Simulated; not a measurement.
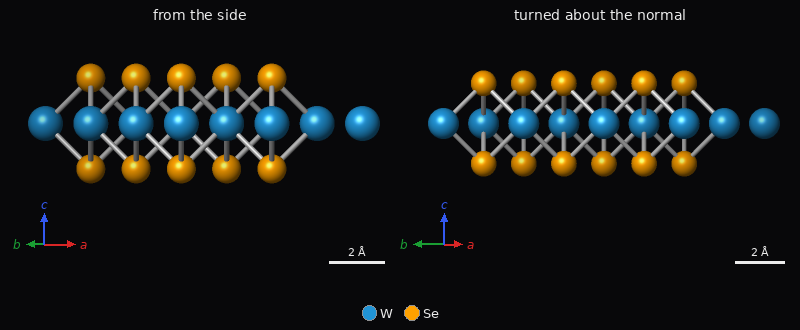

A ball-and-stick picture of a periodic sheet, seen from the side and turned about the normal. The surface normal points up in side views; the vacuum is left out. 2×3 cells are drawn in the plane, with atoms at the edges repeated.

The cell holds 1 W, 2 Se.

Question: Give the termination of both faces.

Answer: The top face ends in Se, the bottom face in Se. The two faces are alike.

Question: Read the thickness off the scale bar.

Answer: About 3.3 Å from the lowest to the highest atom.

Question: Name the atomic layers in order from the top face down.

Answer: Three planes: Se / W / Se.

Question: How do the atoms link up?

Answer: The coordination shell of W holds six Se in a trigonal prismatic arrangement at about 2.5 Å. Se is coordinated by three W in a trigonal pyramidal arrangement at about 2.5 Å. Not all metal-metal contacts are counted. The bonds build WSe2 layers parallel to the surface.

Provenance: a structure listed in the Materials Project. The cell was then strained or its atoms displaced on purpose. The atoms were relaxed in a fixed cell with DFT r2SCAN, scalar-relativistic, plane waves, PAW.

The r2SCAN relaxation behind this (3 atoms in its input) took 3.4 min of wall time on one thread of Intel Xeon at 2.5 GHz (Skylake/Cascade Lake), with a peak memory of 0.76 GiB. The command was `dft run input.yaml --threads 1 --pin off --max-ram 2560MiB --backend cpu --events-out ev --progress --plain --runs-dir out`. The host was shared, and the program was a development build.
